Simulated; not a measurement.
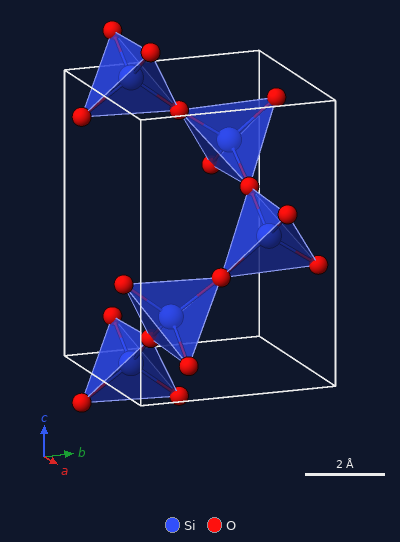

Figure 1. The structure as given in the input (polyhedral view of the cell of the calculation, seen slightly off an axis; polyhedra are completed across the faces of the cell). An atom can appear more than once, as a periodic image.

SiO$_{2}$: single-point calculation

- system: SiO$_{2}$ (P4₃2₁2, 12 atoms in the cell)
- method: DFT PBE, scalar-relativistic, plane waves, PAW, no spin polarisation

The structure derives from a Materials Project entry. It belongs to a series of runs on one base structure; here: band edges sought over the zone.

The input:
```yaml
crystal:
  lattice:
    - [5.2986540968, 0.0, 0.0]
    - [0.0, 5.2986540968, 0.0]
    - [0.0, 0.0, 7.4916111408]
  atoms:
    - { symbol: Si, position: [0.2455227482, 0.2455227482, 0.0] }
    - { symbol: Si, position: [0.2544772518, 0.7455227482, 0.75] }
    - { symbol: Si, position: [0.7455227482, 0.2544772518, 0.25] }
    - { symbol: Si, position: [0.7544772518, 0.7544772518, 0.5] }
    - { symbol: O, position: [0.5098251808, 0.7499023035, 0.6303260803] }
    - { symbol: O, position: [0.4901748192, 0.2500976965, 0.1303260803] }
    - { symbol: O, position: [0.7499023035, 0.5098251808, 0.3696739197] }
    - { symbol: O, position: [0.2499023035, 0.9901748192, 0.8803260803] }
    - { symbol: O, position: [0.2500976965, 0.4901748192, 0.8696739197] }
    - { symbol: O, position: [0.0098251808, 0.7500976965, 0.6196739197] }
    - { symbol: O, position: [0.9901748192, 0.2499023035, 0.1196739197] }
    - { symbol: O, position: [0.7500976965, 0.0098251808, 0.3803260803] }
basis:
  ecutwfc: 420
kpoints:
  mp_grid: { grid: [6, 6, 4] }
  band_path: { path: [VBM, CBM], npoints: 2 }
hamiltonian:
  xc: pbe
scf:
  occupations: { method: gaussian, width: 0.02 }
output:
  forces: true
  stress: true
  eigenvalues: true
checkpoint:
  read: start.run
  write: ck
  compress: false
  write_wavefunctions: false
  write_every: 100000
```

Machine: 2 threads of Arm Neoverse V1, 24 GiB of memory available, shared host.

Command:
```bash
dft run input.yaml --threads 2 --pin off --max-ram 5120MiB --backend cpu --events-out ev --progress --plain --runs-dir out
```

What the program printed:
```
Engine: dft, aarch64-unknown-linux-gnu
Pseudopotentials: kind: paw
Pseudopotential: Si, paw, valence charge 4, recommended cutoff 420 eV (normal), Si.paw
Pseudopotential: O, paw, valence charge 6, recommended cutoff 420 eV (normal), O.paw
Functional definition: PBE
  parameter kappa = 0.804
  parameter beta = 0.06672455060314922
  exchange = pbe_x(kappa = kappa, mu = beta*pi^2/3)
  correlation = pbe_c(beta = beta)
Crystal: 12 atoms, lattice volume = 210.332 Å³
Basis set: ecut = 420 eV, 4129 PW (Γ), exchange–correlation on 72×72×108 points (8 copies of the dense FFT grid, shifted against one another)
Bands: 44, of which v1, the nominal top of the filled ones, is band 32 counted from 1 (31 counted from 0)
Symmetry: 8 space group operations
Space group: P43212 (ITA 96), of the structure as read, at distance tolerance 5.9e-5 Å
k-points: 30 of 144 (time reversal used)
Non-local potential: Si, projectors of the file, l = 0: 2, l = 1: 2, l = 2: 2
Non-local potential: O, projectors of the file, l = 0: 2, l = 1: 2, l = 2: 1
PAW form: soft (Blöchl's): semilocal exchange-correlation on the pseudo side does not see the compensation charge
PAW one-centre angular grid: Si, 110 points (default); XC on 64 Gauss nodes
PAW one-centre angular grid: O, 110 points (default); XC on 64 Gauss nodes
Initial density: read from a saved state, or passed on in memory by an earlier SCF of this step, an earlier step, the calling program or the single point that the run made first
Initial wavefunctions: pseudopotential atomic-orbital guess
Functional: x = pbe(κ = 0.804, μ = 0.2195149727645171), c = pbe(β = 0.06672455060314922)
iter 1 solved again at ethr=4.33e-7 eV; its pass at ethr=3.10e-3 eV (dr2=2.77e-4 eV) is discarded
SCF iter   1: F=—  HF=-7096.212744 eV  |F-HF|=—  |Δ(HF+E_count)|=         —  Δρ=1.64e-6  dr2=4.11e-9  ethr=4.33e-7  ⟨swp⟩=4.5  Hψ=10341  notcnv=0
eigensolver tolerance schedule: the retry pair's looser diagonalisation over-reported the residual by 67365.51 of it (diagonalisation noise at an unbounded share of the residual, at the tolerance the schedule requests for it); recorded, not acted on — ethr = c·dr2/N_el stays at c = 1.0e-1
preconditioner: auto → Resta (q_TF=auto, 2.238 Å⁻¹)  ε∞=2.6  [insulator: Δε(μ)=5.308 eV  Ē_g=16.202 eV  σ=0.020 eV  W_gap=1.00  n_scr=36 (ndim 8)  ℏωp=20.5 eV  f_vac=0.330  D(μ)=0.00/eV (n_scr^D=0)  ε∞_Penn≈2.6]
SCF iter   2: F=—  HF=-7096.212887 eV  |F-HF|=—  |Δ(HF+E_count)|=   1.43e-4  Δρ=1.84e-6  dr2=5.20e-9  ethr=6.43e-12  ⟨swp⟩=9.6  Hψ=6773  notcnv=0
SCF iter   3: F=-7096.212887 eV  HF=-7096.212887 eV  |F-HF|=2.06e-10  |Δ(HF+E_count)|=  5.98e-10  Δρ=8.81e-7  dr2=1.29e-9  ethr=6.43e-12  ⟨swp⟩=1.0  Hψ=3515  notcnv=0
SCF 1 converged in 3 iterations: F = -7096.212887 eV  dr2 = 1.29e-9
  greatest PAW one-centre occupation: 0.857 electrons in one spin orbital (limit 2), on the O atom at site 11 (counted from 0), in its partial waves of l = 0
NSCF: frozen V_eff on 40 k-points
NSCF: frozen V_eff on 40 k-points
NSCF: frozen V_eff on 40 k-points
NSCF: frozen V_eff on 40 k-points
NSCF: frozen V_eff on 11 k-points
NSCF: frozen V_eff on 12 k-points
NSCF: frozen V_eff on 12 k-points
NSCF: frozen V_eff on 12 k-points
NSCF: frozen V_eff on 12 k-points
NSCF: frozen V_eff on 17 k-points
NSCF: frozen V_eff on 7 k-points
NSCF: frozen V_eff on 3 k-points
SCF converged after 3 iterations
Free energy (F): -7096.212887 eV
Harris-Foulkes:  -7096.212887 eV  (|F-HF|=2.06e-10)
Internal energy: -7096.212887 eV  (E = F + TS)
E sigma→0 (E₀):  -7096.212887 eV
Fermi energy:    2.618303 eV
--- Per-component energies (eV) ---
  E_band       = -447.341050
  E_kinetic    = 1603.810935
  E_local      = -5265.558385  (includes V_loc(G=0)·N_el)
  E_nonlocal   = 478.084308
  E_hartree    = 1993.476841
  E_xc         = -813.630267
  E_vxc        = -943.990241  (∫ρ·V_xc dr)
  E_paw        = -3325.199966  (= ΣΔE_a)
  E_vpaw       = -306.659454  (= ΣTr[D̂ρ^β])
  E_aug_tail   = 0.020818  (compensation charges beyond the density's cutoff)
  E_ewald      = -1767.217171
  E_smearing   = -0.000000  (= −TS)
  E_closure    = 0.000000  (closes the sum)
  Σ components = -7096.212887   (vs F -7096.212887, Δ=0.00e0)
--- Forces (eV/Å), atoms counted from 1 ---
  atom   1  Si     0.00071076     0.00071076     0.00000000
  atom   2  Si    -0.00071076     0.00071076    -0.00000000
  atom   3  Si     0.00071076    -0.00071076    -0.00000000
  atom   4  Si    -0.00071076    -0.00071076     0.00000000
  atom   5  O     -0.00061933    -0.00013979     0.00032375
  atom   6  O      0.00061933     0.00013979     0.00032375
  atom   7  O     -0.00013979    -0.00061933    -0.00032375
  atom   8  O     -0.00013979     0.00061933     0.00032375
  atom   9  O      0.00013979     0.00061933    -0.00032375
  atom  10  O     -0.00061933     0.00013979    -0.00032375
  atom  11  O      0.00061933    -0.00013979    -0.00032375
  atom  12  O      0.00013979    -0.00061933     0.00032375
  max |Σ_I F_I| component: 2.17e-18 eV/Å
--- Stress (GPa, compression-positive) ---
       -2.017778       0.000000       0.000000
        0.000000      -2.017778       0.000000
        0.000000       0.000000      -2.008711
  P = ⅓ Tr σ = -2.0148 GPa (-20.148 kbar)
--- Band table (eV; the first three rows and the last of 30) ---
  k-point 0: bands = ["-19.2850", "-18.4623", "-18.4623", "-17.3627", "-17.3626", "-17.3436", "-17.3434", "-17.3434", "-10.0048", "-7.7795", "-7.7795", "-5.8793", "-5.8791", "-5.8791", "-5.3972", "-5.3949", "-2.7308", "-2.7308", "-2.4930", "-2.4725", "-2.4085", "-2.3907", "-2.0080", "-2.0070", "-2.0070", "-1.3857", "-1.3857", "-0.6733", "-0.6663", "-0.0424", "-0.0424", "-0.0387", "5.2723", "8.1483", "8.1483", "8.3241", "8.5194", "8.5194", "8.5291", "10.1189", "10.1189", "10.8847", "10.8922", "10.9729"]
  k-point 1: bands = ["-19.2286", "-18.8006", "-18.0839", "-17.4469", "-17.3599", "-17.3597", "-17.3462", "-17.3462", "-9.8218", "-8.5952", "-7.0004", "-6.0035", "-5.8184", "-5.8176", "-5.4802", "-5.4781", "-2.6958", "-2.6434", "-2.5166", "-2.3961", "-2.3269", "-2.3206", "-2.1384", "-2.0466", "-2.0464", "-1.8253", "-0.9095", "-0.5988", "-0.5929", "-0.1542", "-0.1523", "-0.1506", "5.5545", "7.2786", "8.5226", "8.5652", "8.5721", "8.7641", "8.7691", "9.6510", "10.2638", "10.2664", "10.4001", "11.2016"]
  k-point 2: bands = ["-19.0633", "-19.0633", "-17.7201", "-17.7201", "-17.3531", "-17.3531", "-17.3530", "-17.3530", "-9.3172", "-9.3172", "-6.3820", "-6.3820", "-5.6600", "-5.6600", "-5.6585", "-5.6585", "-2.6013", "-2.6013", "-2.4157", "-2.4157", "-2.1743", "-2.1743", "-2.1652", "-2.1652", "-2.1647", "-2.1647", "-0.4700", "-0.4700", "-0.3933", "-0.3933", "-0.3895", "-0.3895", "6.3008", "6.3008", "8.6278", "8.6278", "9.0392", "9.0392", "9.4197", "9.4197", "9.4275", "9.4275", "10.6741", "10.6741"]
  k-point 29: bands = ["-18.4620", "-18.4620", "-18.4620", "-18.4620", "-17.3631", "-17.3631", "-17.3631", "-17.3631", "-7.7720", "-7.7720", "-7.7720", "-7.7720", "-5.4208", "-5.4208", "-5.4208", "-5.4208", "-2.8782", "-2.8782", "-2.8782", "-2.8782", "-2.1194", "-2.1194", "-2.1194", "-2.1194", "-1.3944", "-1.3944", "-1.3944", "-1.3944", "-0.7961", "-0.7961", "-0.7961", "-0.7961", "8.6380", "8.6380", "8.6380", "8.6380", "9.0190", "9.0190", "9.0190", "9.0190", "10.8942", "10.8942", "10.8942", "10.8942"]
```

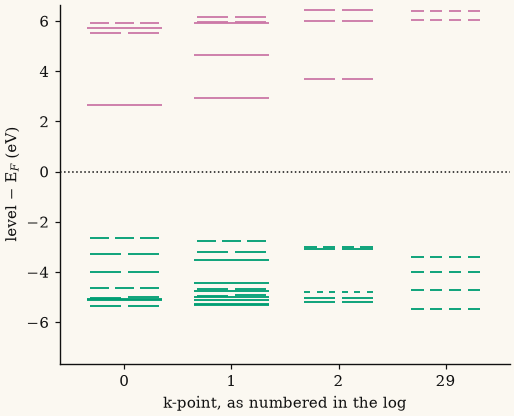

Figure 2. Kohn–Sham levels near the Fermi level (dotted) at the few k-points that the log prints; levels within 0.02 eV of each other stand side by side. Among these points the highest filled and lowest empty levels are 5.31 eV apart, which is the gap on the mesh.

Results in brief:

| quantity | value |
| --- | --- |
| outcome | converged |
| space group (tolerance 0.01 Å) | P4₃2₁2 (96) |
| electrons treated | 64 |
| free energy | −7096.2129 eV |
| Fermi energy | 2.618 eV |
| gap on the k-point mesh | 5.31 eV |
| gap on the band path | 5.31 eV |
| pressure | −2.01 GPa |
| largest force (length of the vector) | 0.001 eV/Å |
| wall time | 70 s (CPU time 2.3 min) |
| peak memory | 0.5 GiB |
